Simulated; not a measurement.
# AlN: energies, forces and stress near the listed structure

A set of self-consistent runs on AlN under random distortions, further strains and shifts, distortions that keep the symmetry, other functionals, to map its energy surface near the listed cell.

Computed with an electronic-structure code (DFT PBE, scalar-relativistic, plane waves, PAW, unless a step's input says otherwise).

### 1 Starting point

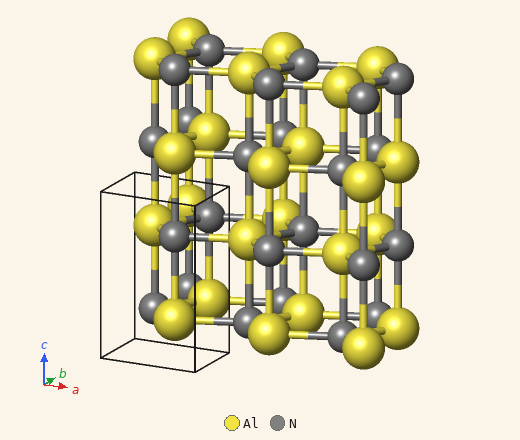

The starting structure, seen slightly off an axis (aluminium yellow, nitrogen grey). 3×2×2 cells are drawn.

Coordinates:

```cif
data_structure
_symmetry_space_group_name_H-M 'P 1'
_symmetry_Int_Tables_number 1
_cell_length_a 3.3121
_cell_length_b 3.3121
_cell_length_c 4.1876
_cell_angle_alpha 90.000
_cell_angle_beta 90.000
_cell_angle_gamma 120.000
_cell_volume 39.78
loop_
_atom_site_label
_atom_site_type_symbol
_atom_site_fract_x
_atom_site_fract_y
_atom_site_fract_z
_atom_site_occupancy
Al1 Al 0.33333 0.66667 0.75000 1
Al2 Al 0.66667 0.33333 0.25000 1
N1 N 0.33333 0.66667 0.25000 1
N2 N 0.66667 0.33333 0.75000 1
```

The structure comes from the Materials Project (structure only).

### 2 A change within a subgroup

The change: strain xx, yy, zz, yz, xz, xy = +2.1, +2.1, -0.9, +0.0, +0.0, +0.0 %; atoms moved by 0.06 Å root mean square, at most 0.08 Å.

Input file input.yaml:

```yaml
crystal:
  lattice:
    - [3.3832931091, 0.0, 0.0]
    - [-1.6916465545, 2.9300177809, 0.0]
    - [0.0, 0.0, 4.1519268389]
  atoms:
    - { symbol: Al, position: [0.33333333, 0.66666667, 0.7588000709] }
    - { symbol: Al, position: [0.66666667, 0.33333333, 0.2411999291] }
    - { symbol: "N", position: [0.33333333, 0.66666667, 0.2317476003] }
    - { symbol: "N", position: [0.66666667, 0.33333333, 0.7682523997] }
basis:
  ecutwfc: 420
kpoints:
  mp_grid: { grid: [9, 9, 6] }
hamiltonian:
  xc: pbe
scf:
  occupations: { method: gaussian, width: 0.02 }
output:
  forces: true
  stress: true
  eigenvalues: true
```

The run is started by

```bash
> dft run input.yaml --threads 1 --pin off --max-ram 1331MiB --backend cpu --events-out ev --progress --plain --runs-dir out
```

The log of the run (excerpt; [...] marks lines left out):

```text
Warning: RAYON_NUM_THREADS=1 ignored (pool sized by the plan → 1); use --threads N
[...]
Pseudopotentials: kind: paw
Pseudopotential: Al, paw, valence charge 3, recommended cutoff 420 eV (normal), Al.paw
Pseudopotential: N, paw, valence charge 5, recommended cutoff 420 eV (normal), N.paw
Functional definition: PBE
[...]
Crystal: 4 atoms, lattice volume = 41.159 Å³
Basis set: ecut = 420 eV, 805 PW (Γ), exchange–correlation on 48×48×60 points (8 copies of the dense FFT grid, shifted against one another)
Bands: 12, of which v1, the nominal top of the filled ones, is band 8 counted from 1 (7 counted from 0)
Symmetry: 12 space group operations
Space group: P-3m1 (ITA 164), of the structure as read, at distance tolerance 3.5e-5 Å
k-points: 62 of 486
[...]
SCF iter   1: F=—  HF=-1847.868005 eV  |F-HF|=—  |Δ(HF+E_count)|=         —  Δρ=2.31e-3  dr2=1.64e-3  ethr=1.77e-3  ⟨swp⟩=6.4  Hψ=5014  notcnv=0
[...]
SCF iter   6: F=-1847.867808 eV  HF=-1847.867808 eV  |F-HF|=3.15e-10  |Δ(HF+E_count)|=   1.45e-8  Δρ=9.23e-7  dr2=1.24e-10  ethr=6.04e-11  ⟨swp⟩=1.4  Hψ=2279  notcnv=0
[...]
SCF converged after 6 iterations
Free energy (F): -1847.867808 eV
[...]
E sigma→0 (E₀):  -1847.867808 eV
Fermi energy:    9.907804 eV
[...]
--- Forces (eV/Å), atoms counted from 1 ---
  atom   1  Al     0.00000000    -0.00000000    -0.52311458
  atom   2  Al    -0.00000000     0.00000000     0.52311458
  atom   3  N     -0.00000000     0.00000000     1.67464293
  atom   4  N      0.00000000    -0.00000000    -1.67464293
[...]
--- Stress (GPa, compression-positive) ---
       -8.114524       0.000000       0.000000
        0.000000      -8.114524      -0.000000
        0.000000      -0.000000       1.543561
  P = ⅓ Tr σ = -4.8952 GPa (-48.952 kbar)
--- Band table (eV; the first three rows and the last of 62) ---
  k-point 0: bands = ["-7.9943", "-4.3455", "1.9977", "5.2771", "5.2771", "7.0944", "7.0944", "8.2883", "11.5273", "12.7516", "16.5001", "16.5001"]
[...]
```

It took 4 s on 1 thread of an x86-64 CPU, shared host; peak memory 0.33 GiB.

### 3 The same system, input altered

input.yaml, as its differences from that of step 2:

```diff
@@ -18,5 +18,9 @@
   occupations: { method: gaussian, width: 0.02 }
+  max_iter: 100
 output:
   forces: true
+  eigenvalues: true
   stress: true
-  eigenvalues: true
+magnetization:
+  spin_polarized: true
+  initial_magnetization: 7
```

The run is started by

```bash
> dft run input.yaml --threads 1 --pin off --max-ram 1331MiB --backend cpu --events-out ev --progress --plain --runs-dir out
```

The log of the run (excerpt; [...] marks lines left out):

```text
Warning: RAYON_NUM_THREADS=1 ignored (pool sized by the plan → 1); use --threads N
[...]
[... 4 set-up lines as earlier in the session ...]
[...]
Crystal: 4 atoms, lattice volume = 41.159 Å³
Basis set: ecut = 420 eV, 805 PW (Γ), exchange–correlation on 48×48×60 points (8 copies of the dense FFT grid, shifted against one another)
Bands: 16, of which v1, the nominal top of the filled ones, is band 8 counted from 1 (7 counted from 0)
[... 2 set-up lines as earlier in the session ...]
Magnetic group: BNS 164.85 (UNI 1315), of the structure as read, at distance tolerance 3.5e-5 Å
k-points: 62 of 486
[...]
Starting moments: Σ|m| = 7 μB on 4 of 4 sites
[...]
WARN: the starting moments were not kept: the SCF closed with an absolute magnetisation of 7.9e-7 μB, where they sum to 7 μB in size (4 sites). That is at most 0.1 of that sum. Measured as dr2_m measures the in/out step, that magnetisation stands 9.2e-14 eV from none, at or under the [...]
Absolute magnetization: 0.0000 μB (∫|ρ↑−ρ↓|, with the PAW one-centre terms)
Spin contamination: 0.0000 ħ² per cell (⟨S²⟩ above its minimum at these occupations)
Per-site moments (μB) at R_I (Å): [(-1.3983846036266563e-8, 0.8059175000940825), (-1.398384598327268e-8, 0.8059175000940825), (1.4386874381343753e-7, 0.8059175000940825), (1.4386874375422055e-7, 0.8059175000940825)]
Free energy (F): -1847.867808 eV
[...]
E sigma→0 (E₀):  -1847.867808 eV
Fermi energy:    9.907811 eV
[...]
--- Forces (eV/Å), atoms counted from 1 ---
  atom   1  Al     0.00000000    -0.00000000    -0.52311432
  atom   2  Al    -0.00000000     0.00000000     0.52311432
  atom   3  N     -0.00000000     0.00000000     1.67463929
  atom   4  N      0.00000000    -0.00000000    -1.67463929
[...]
--- Stress (GPa, compression-positive) ---
       -8.114523       0.000000       0.000000
        0.000000      -8.114523      -0.000000
        0.000000      -0.000000       1.543610
  P = ⅓ Tr σ = -4.8951 GPa (-48.951 kbar)
--- Band table (eV; the first three rows and the last of 124) ---
  k-point 0 ↑: bands = ["-7.9943", "-4.3455", "1.9978", "5.2771", "5.2771", "7.0944", "7.0944", "8.2883", "11.5273", "12.7516", "16.5001", "16.5001", "19.5218", "19.5218", "19.5227", "20.2926"]
[...]
```

Wall time 15 s (1 thread of an x86-64 CPU, shared host); peak memory 0.35 GiB.

### 4 Checking the result

The run converged and reported no error, with warnings (seeded moment not kept). Its log warns: «the starting moments were not kept: the SCF closed with an absolute magnetisation of 7.9e-7 μB, where they sum to 7 μB in size (4 sites) ...»

In the input, magnetization.spin_polarized is true; magnetization.initial_magnetization is 7. What could go wrong: unrealistic starting moment. The run ends with a total moment of 0.00 μB. Here it did no harm, as the sound run's energy shows (within 1 meV an atom).

To undo it: delete magnetization.spin_polarized and magnetization.initial_magnetization (the default then holds).

| run | ending | energy change | pressure (GPa) | gap (eV) | force (eV/Å) | cycles | time |
| --- | --- | --- | --- | --- | --- | --- | --- |
| step 2 | converged | 0 | -4.9 | 3.24 | 1.67 | 6 | 4 s |
| altered | converged | 0.0 meV/atom | -4.9 | 3.24 | 1.67 | 16 | 15 s |

With the changed spin polarisation the energy stays within 0.5 meV/atom: no moment survives, so both runs end on the same non-magnetic state.

### 5 Functional and cell changed: r2SCAN

What differs from the listed cell: strain xx, yy, zz, yz, xz, xy = +4.2, +4.2, +4.2, +0.0, +0.0, +0.0 %.

Input file input.yaml:

```yaml
crystal:
  lattice:
    - [3.4524832069, 0.0, 0.0]
    - [-1.7262416035, 2.9899381634, 0.0]
    - [0.0, 0.0, 4.3650319199]
  atoms:
    - { symbol: Al, position: [0.33333333, 0.66666667, 0.75] }
    - { symbol: Al, position: [0.66666667, 0.33333333, 0.25] }
    - { symbol: "N", position: [0.33333333, 0.66666667, 0.25] }
    - { symbol: "N", position: [0.66666667, 0.33333333, 0.75] }
basis:
  ecutwfc: 500
kpoints:
  mp_grid: { grid: [9, 9, 6] }
hamiltonian:
  xc: r2scan
scf:
  occupations: { method: gaussian, width: 0.02 }
output:
  forces: true
  stress: true
  eigenvalues: true
  populations: true
```

The run is started by

```bash
> dft run input.yaml --threads 1 --pin off --max-ram 1331MiB --backend cpu --events-out ev --progress --plain --runs-dir out
```

The log of the run (excerpt; [...] marks lines left out):

```text
Warning: RAYON_NUM_THREADS=1 ignored (pool sized by the plan → 1); use --threads N
[...]
[... 1 set-up line as earlier in the session ...]
Pseudopotential: Al, paw, valence charge 3, recommended cutoff 500 eV (meta_gga), Al.paw
Pseudopotential: N, paw, valence charge 5, recommended cutoff 500 eV (meta_gga), N.paw
Functional definition: r2SCAN
[...]
Crystal: 4 atoms, lattice volume = 45.059 Å³
Basis set: ecut = 500 eV, 1119 PW (Γ), exchange–correlation on 108×108×128 points (64 copies of the dense FFT grid, shifted against one another)
Bands: 12, of which v1, the nominal top of the filled ones, is band 8 counted from 1 (7 counted from 0)
Symmetry: 24 space group operations
Space group: P63/mmc (ITA 194), of the structure as read, at distance tolerance 3.6e-5 Å
k-points: 48 of 486
[...]
SCF converged after 7 iterations
Free energy (F): -1855.973035 eV
[...]
E sigma→0 (E₀):  -1855.973035 eV
Fermi energy:    8.792006 eV
[...]
--- Forces (eV/Å), atoms counted from 1 ---
  atom   1  Al     0.00000000     0.00000000     0.00000000
  atom   2  Al    -0.00000000    -0.00000000     0.00000000
  atom   3  N      0.00000000     0.00000000     0.00000000
  atom   4  N     -0.00000000    -0.00000000     0.00000000
[...]
--- Stress (GPa, compression-positive) ---
      -26.512561      -0.000000       0.000000
        0.000000     -26.512561       0.000000
        0.000000       0.000000     -22.345624
  P = ⅓ Tr σ = -25.1236 GPa (-251.236 kbar)
--- Band table (eV; the first three rows and the last of 48) ---
  k-point 0: bands = ["-9.3474", "-6.3235", "1.0602", "4.3138", "4.3138", "5.8967", "5.8967", "7.3662", "10.2178", "11.5305", "15.7196", "15.7196"]
[...]
--- Löwdin populations: 4 sites ---
  site symbol       q [e]
     0     Al      1.8779
     1     Al      1.8779
     2      N      6.0429
     3      N      6.0429
  spilling = 0.009888 (of n_electrons = 16.000000)
```

Run time: 9.6 s. Hardware: 1 thread of an x86-64 CPU, shared host; peak memory 0.43 GiB.

By site:

| atom | Löwdin electrons |
| --- | --- |
| Al1 | 1.88 |
| Al2 | 1.88 |
| N3 | 6.04 |
| N4 | 6.04 |

The Löwdin counts miss 0.16 of the 16 electrons, which the atomic orbitals do not span, so they are no charges.

### 6 Changing settings: occupations.width 0.2

input.yaml, as its differences from that of step 5:

```diff
@@ -17,7 +17,6 @@
 scf:
-  occupations: { method: gaussian, width: 0.02 }
+  occupations: { method: gaussian, width: 0.2 }
 output:
   forces: true
+  eigenvalues: true
   stress: true
-  eigenvalues: true
-  populations: true
```

The run is started by

```bash
> dft run input.yaml --threads 1 --pin off --max-ram 1331MiB --backend cpu --events-out ev --progress --plain --runs-dir out
```

The log of the run (excerpt; [...] marks lines left out):

```text
Warning: RAYON_NUM_THREADS=1 ignored (pool sized by the plan → 1); use --threads N
[...]
[... 4 set-up lines as earlier in the session ...]
[...]
Crystal: 4 atoms, lattice volume = 45.059 Å³
Basis set: ecut = 500 eV, 1119 PW (Γ), exchange–correlation on 108×108×128 points (64 copies of the dense FFT grid, shifted against one another)
Bands: 12, of which v1, the nominal top of the filled ones, is band 8 counted from 1 (7 counted from 0)
[... 2 set-up lines as earlier in the session ...]
k-points: 48 of 486
[...]
SCF iter   1: F=—  HF=-1855.836449 eV  |F-HF|=—  |Δ(HF+E_count)|=         —  Δρ=7.55e-3  dr2=2.96e-2  dr2_τ=2.22e-1  ethr=1.77e-3  ⟨swp⟩=5.3  Hψ=3560  notcnv=0
[...]
SCF iter   7: F=-1855.973035 eV  HF=-1855.973035 eV  |F-HF|=2.86e-9  |Δ(HF+E_count)|=   4.61e-8  Δρ=3.77e-6  dr2=7.53e-9  dr2_τ=1.60e-10  ethr=6.25e-10  ⟨swp⟩=4.5  Hψ=2263  notcnv=0
[...]
SCF converged after 7 iterations
Free energy (F): -1855.973035 eV
[...]
E sigma→0 (E₀):  -1855.973035 eV
Fermi energy:    8.792006 eV
[...]
--- Forces (eV/Å), atoms counted from 1 ---
  atom   1  Al    -0.00000000     0.00000000     0.00000000
  atom   2  Al     0.00000000    -0.00000000     0.00000000
  atom   3  N      0.00000000     0.00000000     0.00000000
  atom   4  N      0.00000000    -0.00000000     0.00000000
[...]
--- Stress (GPa, compression-positive) ---
      -26.512563       0.000000       0.000000
        0.000000     -26.512563       0.000000
        0.000000       0.000000     -22.345624
  P = ⅓ Tr σ = -25.1236 GPa (-251.236 kbar)
--- Band table (eV; the first three rows and the last of 48) ---
  k-point 0: bands = ["-9.3474", "-6.3235", "1.0602", "4.3138", "4.3138", "5.8967", "5.8967", "7.3662", "10.2178", "11.5305", "15.7196", "15.7196"]
[...]
```

Wall time 7.4 s (1 thread of an x86-64 CPU, shared host); peak memory 0.42 GiB.

| run | ending | energy change | pressure (GPa) | gap (eV) | force (eV/Å) | cycles | time |
| --- | --- | --- | --- | --- | --- | --- | --- |
| step 5 | converged | 0 | -25.1 | 2.85 | 0.00 | 7 | 9.6 s |
| variant | converged | 0.0 meV/atom (σ→0) | -25.1 | 2.85 | 0.00 | 7 | 7.4 s |

The changed input (smearing) leaves the energy the same to the digits printed.

[end of part 1 of 2]
